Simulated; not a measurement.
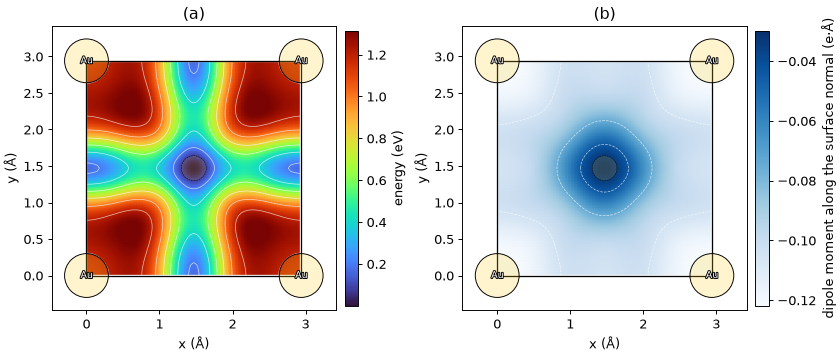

N on an Au(100) slab cut from the Fm-3m phase, its upper half relaxed before the scan (3 atoms of substrate and one adsorbate in a 1 × 1 cell). 
- N is moved over the surface cell; relaxed at each place: the height of the adsorbate's atoms; substrate rigid; the origin of the map has the adsorbate above Au3.
- Places are given modulo a cell vector. The map is drawn in real space over the plane of the surface.
- The grid has 6 × 6 points; 10 points were computed and 26 follow by symmetry.
- All energies are given in eV relative to the lowest grid point.
- With one adsorbate in each 1 × 1 cell, its nearest image is 2.9 Å away, so neighbouring adsorbates interact.
- The calculation used DFT PBE, scalar-relativistic, plane waves, PAW. Settings: cutoff 420 eV, k-mesh 9×9×1, gaussian smearing 0.1 eV, no spin polarisation.

Panel (a) is the energy; panel (b) is the computed dipole moment along the surface normal, in e·Å.

Drawn: a smooth colour map with a few white contour lines, labelled circles for the atoms of the top layer and small ones for the second layer, the outline of one cell of the plane. Between grid points the surface is interpolated.

Question: How does the dipole moment along the surface normal vary over the map, and what is it at the lowest grid point?

Answer: It runs from −0.12 e·Å at the top site over a surface Au atom, (0/6, 0/6) of the cell vectors to −0.03 e·Å at a fourfold hollow over a second-layer Au atom, (3/6, 3/6) of the cell vectors. At the lowest grid point, a fourfold hollow over a second-layer Au atom, (3/6, 3/6) of the cell vectors, it is −0.03 e·Å.

Time and hardware: the run behind this (4 atoms in its input) took 8.1 min (wall time) on one thread of Arm Neoverse V2. Launch command: `dft run input.yaml --threads 1 --pin off --max-ram 3072MiB --backend cpu --events-out ev --progress --plain --runs-dir out`. The host was shared, and the program was a development build.
